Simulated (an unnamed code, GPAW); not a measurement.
## Accuracy in the optics of InGaSe2 (model structure)

Aim: to see which settings the spectrum of InGaSe2 (model structure) depends on. The structure is a model built here, which may or may not match a known phase. The cell is first relaxed with the unnamed code.

Calculated with GPAW 26.7.0; DFT, revPBE, plane-wave PAW (GPAW data sets), scalar-relativistic, RPA, optical limit.

**1. Starting point**

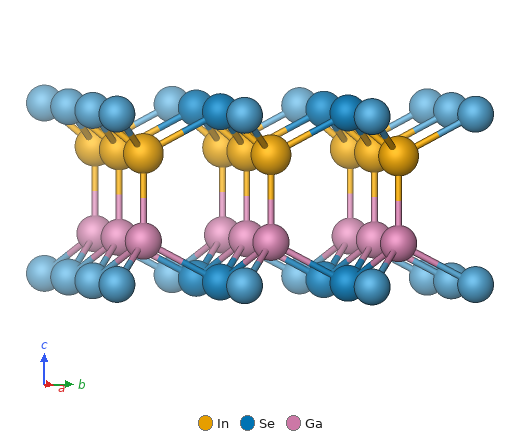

The starting structure, seen from the side, with the c axis up (indium orange, selenium blue, gallium pink). 2×2×1 cells are drawn. Some periodic images of atoms are drawn too.

The cell holds 4 atoms: 1 In, 2 Se and 1 Ga. Cell: a = 3.915 Å, b = 3.915 Å, c = 33.643 Å, α = 90.0°, β = 90.0°, γ = 60.0°. The Ga of the upper face replaced by In in a single layer of GaSe. Vacuum lies along c. The height across the vacuum is the one that the program set for its solve, not the one typed.

Coordinates:

```cif
data_structure
_symmetry_space_group_name_H-M 'P 1'
_symmetry_Int_Tables_number 1
_cell_length_a 3.9145
_cell_length_b 3.9145
_cell_length_c 33.6427
_cell_angle_alpha 90.000
_cell_angle_beta 90.000
_cell_angle_gamma 60.000
_cell_volume 446.46
loop_
_atom_site_label
_atom_site_type_symbol
_atom_site_fract_x
_atom_site_fract_y
_atom_site_fract_z
_atom_site_occupancy
In1 In 0.00000 0.00000 0.34584 1
Se2 Se 0.66667 0.66667 0.38145 1
Se3 Se 0.66667 0.66667 0.23517 1
Ga4 Ga 0.00000 0.00000 0.27075 1
```

**2. Relaxation**

The structure was built or cut out here, so it is relaxed before any spectrum is computed.

This step: DFT, revPBE, plane-wave PAW, default files, scalar-relativistic, relaxation (unnamed code).

The input, input.yaml:

```yaml
crystal:
  lattice:
    - [3.9145426182, 0.0, 0.0]
    - [1.9572713091, 3.3900933516, 0.0]
    - [0.0, 0.0, 20.74487116]
  atoms:
    - { symbol: In, position: [0.0, 0.0, 0.56086534] }
    - { symbol: Se, position: [0.6666666667, 0.6666666667, 0.61861566] }
    - { symbol: Se, position: [0.6666666667, 0.6666666667, 0.38138434] }
    - { symbol: Ga, position: [0.0, 0.0, 0.43908341] }
  periodic: [true, true, false]
kpoints:
  mp_grid: { grid: [7, 7, 1] }
scf:
  occupations: { method: fermi_dirac, width: 0.05 }
hamiltonian:
  xc: revpbe
output:
  forces: true
  stress: true
relax:
  f_tol: 0.02
  max_steps: 50
  cell: {}
```

Command:

```sh
dft run input.yaml --threads 1 --pin off --max-ram 4096MiB --backend cpu --events-out ev --progress --plain --runs-dir out
```

Numbers of over 12 decimals in the logs are rounded to 6 here.

Output:

```text
[...]
cell:  # Å, volume = 463.2011 Å³
    - [3.987257, 0, 0]
    - [1.993629, 3.453066, 0]
    - [0, 0, 33.642666]
  atoms:
    - { symbol: In, position: [1.7898959879568024e-17, 0, 0.346432] }
    - { symbol: Se, position: [0.666667, 0.666667, 0.386253] }
    - { symbol: Se, position: [0.666667, 0.666667, 0.233589] }
    - { symbol: Ga, position: [1.0906624836766526e-17, 0, 0.266942] }
[key lines of the parts left out:]
SCF converged after 10 iterations
Free energy (F): -20339.874382 eV
Fermi energy:    -5.098084 eV
P = ½ c Tr σ = 0.0119 N/m
```

Elapsed: 69 s, on 1 thread of Arm Neoverse V1, shared host; peak memory 0.58 GiB.

With the open boundary the program solves in a cell lengthened to 33.6 Å along the normal; volumes below are of that cell.

The steps of the relaxation:

```csv
step,energy less that of the first step (eV),largest force component (eV/Å),volume (Å³)
1,0.0000,1.4030,446.46
2,-0.1863,0.5718,453.92
3,-0.2135,0.0749,458.30
4,-0.2152,0.0214,461.34
5,-0.2154,0.0072,463.20
6*,-0.2162,0.0071,463.20
```

Relaxation steps marked * repeat the geometry before them on a plane-wave basis chosen anew for their cell, so energy and pressure can jump there.

The run keeps the 6 symmetry operations that it works with, so distortions that break them were not tested.

```csv
cell as run,before,after,change
a (Å),3.915,3.987,+1.9 %
b (Å),3.915,3.987,+1.9 %
```

The atoms that moved most (Å, along periodic axes as changes of fractional coordinates times the final cell, across vacuum about the mean position):

```csv
atom,dx,dy,dz,length
Se2,0.000,0.000,0.161,0.161
Ga4,0.000,0.000,-0.128,0.128
Se3,0.000,0.000,-0.053,0.053
In1,0.000,0.000,0.020,0.020
```

Final coordinates:

```xyz
4
Lattice="3.9873 0.0000 0.0000 1.9936 3.4531 0.0000 0.0000 0.0000 33.6427" Properties=species:S:1:pos:R:3
In    0.0000    0.0000   11.6549
Se    3.9873    2.3020   12.9946
Se    3.9873    2.3020    7.8586
Ga    0.0000    0.0000    8.9806
```

The relaxation ends with a largest force component of 0.0071 eV/Å.

**3. Ground state**

The self-consistent density comes first; it also tells whether there is a gap, which decides the occupations and the need for a Drude term.

This step: DFT, revPBE, plane-wave PAW (GPAW data sets), scalar-relativistic, ground state (GPAW 26.7.0).

The cell differs from the one that the last finished run ended in (c 33.643 → 20.745 Å).

The input, gs.py:

```python
from ase import Atoms
from ase.dft.bandgap import bandgap
from gpaw import GPAW, PW, FermiDirac

atoms = Atoms(['In', 'Se', 'Se', 'Ga'],
              cell=[[3.987257418903, -0.000000000029, 0.000000000000],
                    [1.993628709476, 3.453066216183, 0.000000000000],
                    [0.000000000000, 0.000000000000, 20.744871160000]],
              scaled_positions=[[0.000000000000, 0.000000000000, 0.559211514800],
                                [0.666666666667, 0.666666666667, 0.623790443300],
                                [0.666666666667, 0.666666666667, 0.376209556700],
                                [0.000000000000, 0.000000000000, 0.430298862300]],
              pbc=[True, True, False])
atoms.calc = GPAW(mode=PW(500), xc='revPBE', kpts={'size': (7, 7, 1), 'gamma': True},
                  occupations=FermiDirac(0.05), maxiter=150, txt='gs.txt')
print('energy (eV)', atoms.get_potential_energy())
print('Fermi level (eV)', atoms.calc.get_fermi_level())
print('valence electrons', atoms.calc.get_number_of_electrons())
print('gap (eV)', bandgap(atoms.calc, output=None)[0])
print('direct gap (eV)', bandgap(atoms.calc, direct=True, output=None)[0])
atoms.calc.write('gs.gpw')
```

Command:

```sh
OMP_NUM_THREADS=1 python gs.py
```

Output:

```text
__  _  _
 | _ |_)|_||  |
 |__||  | ||/\| - 26.7.0

Versions:
  Python: 3.12.14
  ASE:    3.29.0
  Numpy:  2.5.5
  Scipy:  1.18.1
  Libxc:  7.0.0

Input parameters:
  mode=PW(ecut=500.0),
  kpts=MonkhorstPack(size=(7, 7, 1), gamma=True),
  maxiter=150,
  occupations=Occupations(name='fermi-dirac', width=0.05, fixmagmom=False),
  xc=XC(name='revPBE')

Diagonalizing LCAO Hamiltonian
Converting LCAO to pw mode

[...]
|         19 |         3.361 |     0.000 |
|         20 |         4.098 |     0.000 |

Gap: 1.294 eV
Transition (v -> c):
  (s=0, k=1, n=13, [0.14, 0.14, 0.00]) -> (s=0, k=0, n=14, [0.00, 0.00, 0.00])
Direct/indirect transitions are different
Direct gap: 1.378 eV
Transition at: (s=0, k=0, n=13, [0.00, 0.00, 0.00])
vacuum-level: 3.717  # V

--- standard output ---
energy (eV) -13.794367
Fermi level (eV) -1.387462
valence electrons 28.0
gap (eV) 1.293982
direct gap (eV) 1.377866
[key lines of the parts left out:]
Converged in 11 steps
Free energy:     -13.794368
dipole moment: (-32.817426, -18.947149, -0.014735)  # |e|*Ang
```

This step gave:

```
energy                 : -13.79 eV
Fermi energy           : -1.387 eV
gap on the k-mesh      : 1.294 eV
direct gap on the mesh : 1.378 eV
electrons              : 28
```

There is a gap, 1.29 eV on this mesh (points off the mesh can give less), so no carriers' term is needed.

**4. Bands for the response**

At the fixed density, many empty bands are solved on the mesh of the response, since the spectrum sums over them.

This step: DFT, revPBE, plane-wave PAW (GPAW data sets), scalar-relativistic, bands at fixed density (GPAW 26.7.0).

The input, nscf.py:

```python
from ase.dft.bandgap import bandgap
from gpaw import GPAW, FermiDirac

calc = GPAW('gs.gpw').fixed_density(kpts={'size': (18, 18, 1), 'gamma': True}, nbands=67, convergence={'bands': 61},
                                    occupations=FermiDirac(0.001), txt='nscf.txt')
print('gap (eV)', bandgap(calc, output=None)[0])
print('direct gap (eV)', bandgap(calc, direct=True, output=None)[0])
print('top band over the Fermi level (eV)', min(calc.get_eigenvalues(kpt=k)[60] for k in range(len(calc.get_ibz_k_points()))) - calc.get_fermi_level())
calc.write('full.gpw', mode='all')
```

Command:

```sh
OMP_NUM_THREADS=1 python nscf.py
```

Output:

```text
Diagonalizing LCAO Hamiltonian
Converting LCAO to pw mode
convergence criteria:
- Maximum integral of absolute [eigenst]ate change: 4e-08 eV^2 / valence electron
maximum number of iterations: 150

SCF iterations
|iter     |      energy | eigst |  dens |
|iter:   1||             | +3.61 |       |
|iter:   2||             | +2.19 |       |
|iter:   3||             | +1.20 |       |
[...]
|iter:  14||             | -6.50 |       |
|iter:  15||             | -6.98 |       |
|iter:  16||             | -7.45c|       |
SCF steps: 16
  __  _  _
 | _ |_)|_||  |
 |__||  | ||/\| - 26.7.0

Versions:
  Python: 3.12.14
  ASE:    3.29.0
  Numpy:  2.5.5
  Scipy:  1.18.1
  Libxc:  7.0.0

Input parameters:
  mode=PW(ecut=500.0),
  convergence={'bands': 61},
  gpts=array([ 21,  21, 108]),
  kpts=MonkhorstPack(size=(18, 18, 1), gamma=True),
  maxiter=150,
  nbands=67,
  occupations=Occupations(name='fermi-dirac', width=0.001, fixmagmom=False),
  parallel={},
  xc=XC(name='revPBE')

--- standard output ---
gap (eV) 1.291812
direct gap (eV) 1.377866
top band over the Fermi level (eV) 17.707360
```

Numbers from this step:

- gap on the k-mesh: 1.292 eV

**5. Dielectric function, RPA**

Transitions between filled and empty bands, summed over the zone, give the optical response, so mesh, band count and broadening shape it.

The induced potential is part of this response.

This step: DFT, revPBE, plane-wave PAW (GPAW data sets), scalar-relativistic, RPA, optical limit (GPAW 26.7.0).

The input, df.py:

```python
from gpaw.response.df import DielectricFunction

df = DielectricFunction('full.gpw', frequencies={'type': 'nonlinear', 'domega0': 0.03, 'omega2': 8},
                        ecut=80,
                        eta=0.05,
                        nbands=61,
                        truncation='2D',
                        txt='df.txt')
for direction in ['x', 'z']:
    df.get_polarizability(xc='RPA', direction=direction, filename=f'df_{direction}.csv')
```

Command:

```sh
OMP_NUM_THREADS=1 python df.py
```

Output:

```text
Using integrator: PointIntegrator
NonLinearFrequencyDescriptor(from 0.000 to 33.644 eV, 410 points)
Nonperiodic BCs:  [False False  True]
Using integrator: PointIntegrator
NonLinearFrequencyDescriptor(from 0.000 to 33.644 eV, 410 points)
Nonperiodic BCs:  [False False  True]

Calculating chi0 body with:
    Ground state adapter containing:
    Number of spins: 1
    Number of kpoints: 324
    Number of irreducible kpoints: 37
    Number of completely occupied states: 14
    Number of partially occupied states: 14

    Linear response parametrization:
    q_c: [0.0, 0.0, 0.0]
[...]
Calculating chi0 optical extensions with:
    Ground state adapter containing:
    Number of spins: 1
    Number of kpoints: 324
    Number of irreducible kpoints: 37
    Number of completely occupied states: 14
    Number of partially occupied states: 14

    Linear response parametrization:
    Number of frequency points: 410
    Planewave cutoff: 80.0
    Number of bands: 61
    Number of planewaves: 433
    Broadening (eta): 0.05
Integrating chi0 head and wings.

Symmetries of q_c:
    Direct symmetries (Uq -> q): 6
    Indirect symmetries (TUq -> q): 6
In total 12 allowed symmetries.

37 groups of equivalent kpoints. 88.580247% reduction.

Integral kind: spectral function wings
```

Read-outs, printed or worked out from the files:

| Item | Value |
| --- | --- |
| static polarisability along x | 4.081 Å |

The absorbance of the free sheet, E ∥ x has structure finer than the step of the table below, so its rows give means over 1 eV, whole bins alone (the curve runs from 0 to 17.6 eV). Peaks (eV: height): 4.2: 26.2, 4.6: 19.0, 6.2: 17.3.

Sum at mesh points, not converged in k; values under the direct gap are tails of Lorentzian lines. Absorbance of the free sheet, E ∥ x against photon energy; means over each step:

```csv
photon energy (eV),"absorbance of the free sheet, E ∥ x (%)"
1,0.0333
2,1.17
3,4.85
4,16.8
5,14.1
6,13.7
7,12.9
8,8.44
9,6.59
10,6.17
11,5.15
12,3.80
13,2.80
14,2.51
15,2.75
16,3.02
17,2.70
```

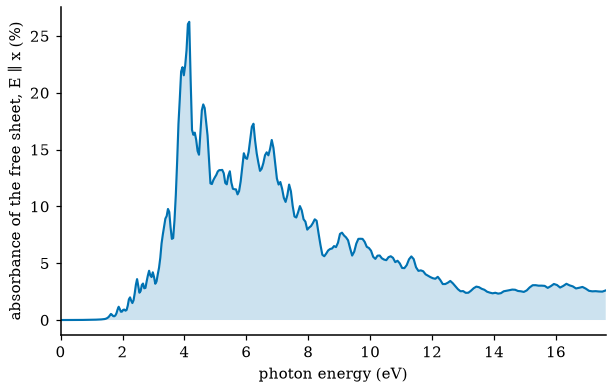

Absorbance of the free sheet, E ∥ x against photon energy.

**6. Tetrahedron sum**

Another way to do the sum over the zone.

df.py: that of step 5 with these lines changed.

```diff
@@ -7,4 +7,5 @@
                         truncation='2D',
+                        integrationmode='tetrahedron integration',
                         txt='df.txt')
-for direction in ['x', 'z']:
+for direction in ['x']:
     df.get_polarizability(xc='RPA', direction=direction, filename=f'df_{direction}.csv')
```

Command:

```sh
OMP_NUM_THREADS=1 python df.py
```

Output:

```text
Using integrator: TetrahedronIntegrator
NonLinearFrequencyDescriptor(from 0.000 to 33.644 eV, 410 points)
Nonperiodic BCs:  [False False  True]
Using integrator: TetrahedronIntegrator
NonLinearFrequencyDescriptor(from 0.000 to 33.644 eV, 410 points)
Nonperiodic BCs:  [False False  True]

Calculating chi0 body with:
    Ground state adapter containing:
    Number of spins: 1
    Number of kpoints: 324
    Number of irreducible kpoints: 37
    Number of completely occupied states: 14
    Number of partially occupied states: 14

    Linear response parametrization:
[...]
37 groups of equivalent kpoints. 88.580247% reduction.

Calculating chi0 optical extensions with:
    Ground state adapter containing:
    Number of spins: 1
    Number of kpoints: 324
    Number of irreducible kpoints: 37
    Number of completely occupied states: 14
    Number of partially occupied states: 14

    Linear response parametrization:
    Number of frequency points: 410
    Planewave cutoff: 80.0
    Number of bands: 61
    Number of planewaves: 433
    Broadening (eta): 0.05
Integrating chi0 head and wings.

Symmetries of q_c:
    Direct symmetries (Uq -> q): 6
    Indirect symmetries (TUq -> q): 6
In total 12 allowed symmetries.

37 groups of equivalent kpoints. 88.580247% reduction.
```

Read-outs, printed or worked out from the files:

| Item | Value |
| --- | --- |
| static polarisability along x | 4.058 Å |

The tetrahedron sum gives smoother curves; where it departs from the point sum, at least one of the two isn't converged on this mesh.

The absorbance of the free sheet has structure finer than the step of the table below, so its rows give means over 1 eV, whole bins alone (the curve runs from 0 to 17.6 eV). Peaks (eV: height): base run 4.2: 26.2, 4.6: 19.0, 6.2: 17.3; tetrahedron sum 4.0: 24.3, 6.2: 17.7.

The runs together. The absorbance of the free sheet by photon energy; means over each step:

```csv
photon energy (eV),base run (%),tetrahedron sum (%)
1,0.0333,0.0268
2,1.17,1.01
3,4.85,4.83
4,16.8,17.3
5,14.1,14.0
6,13.7,13.7
7,12.9,12.8
8,8.44,8.57
9,6.59,6.61
10,6.17,6.15
11,5.15,5.17
12,3.80,3.83
13,2.80,2.79
14,2.51,2.54
15,2.75,2.79
16,3.02,3.05
17,2.70,2.74
```

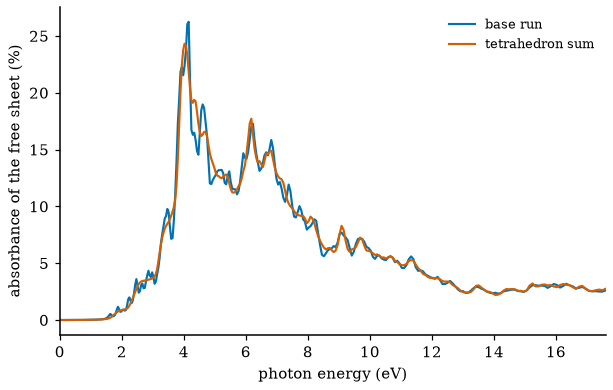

Absorbance of the free sheet against photon energy.

The static polarisability goes from 4.08 to 4.06 Å.

**7. One more variant**

In this try the input is made faulty on purpose, to show what that does.

df.py: that of step 6 with these lines changed.

```diff
@@ -5,5 +5,4 @@
                         eta=0.05,
-                        nbands=61,
+                        nbands=121,
                         truncation='2D',
-                        integrationmode='tetrahedron integration',
                         txt='df.txt')
```

Command:

```sh
OMP_NUM_THREADS=1 python df.py
```

Output:

```text

--- standard output ---
[traceback left out]
AssertionError: (121, 67)
```

The run ended with an error.

The fault put into the input: more bands than the ground-state file holds.

The cure is to go back to the base run's input.

**8. Local-field cutoff, 100 eV**

The size of the dielectric matrix is changed.

The input, df.py:

```python
from gpaw.response.df import DielectricFunction

df = DielectricFunction('full.gpw', frequencies={'type': 'nonlinear', 'domega0': 0.03, 'omega2': 8},
                        ecut=100,
                        eta=0.05,
                        nbands=61,
                        truncation='2D',
                        txt='df.txt')
for direction in ['z']:
    df.get_polarizability(xc='RPA', direction=direction, filename=f'df_{direction}.csv')
```

Command:

```sh
OMP_NUM_THREADS=1 python df.py
```

Output:

```text
Using integrator: PointIntegrator
NonLinearFrequencyDescriptor(from 0.000 to 33.644 eV, 410 points)
Nonperiodic BCs:  [False False  True]
Using integrator: PointIntegrator
NonLinearFrequencyDescriptor(from 0.000 to 33.644 eV, 410 points)
Nonperiodic BCs:  [False False  True]

Calculating chi0 body with:
    Ground state adapter containing:
    Number of spins: 1
    Number of kpoints: 324
    Number of irreducible kpoints: 37
    Number of completely occupied states: 14
    Number of partially occupied states: 14

    Linear response parametrization:
    q_c: [0.0, 0.0, 0.0]
[...]
Calculating chi0 optical extensions with:
    Ground state adapter containing:
    Number of spins: 1
    Number of kpoints: 324
    Number of irreducible kpoints: 37
    Number of completely occupied states: 14
    Number of partially occupied states: 14

    Linear response parametrization:
    Number of frequency points: 410
    Planewave cutoff: 100.0
    Number of bands: 61
    Number of planewaves: 651
    Broadening (eta): 0.05
Integrating chi0 head and wings.

Symmetries of q_c:
    Direct symmetries (Uq -> q): 6
    Indirect symmetries (TUq -> q): 6
In total 12 allowed symmetries.

37 groups of equivalent kpoints. 88.580247% reduction.

Integral kind: spectral function wings
```

[end of part 1 of 2]

[Machine, clock and banner lines and Python warnings are left out of the logs.]

[Logs are printed without paths, hosts, clocks, repeated set-up lines and the standing remarks that a program may print on its own settings, such as how far it seeks lower states.]

[Hosts, paths, dates, database ids (printed as entryN), source tags and the programs' standing remarks are cut or masked in the printed files.]
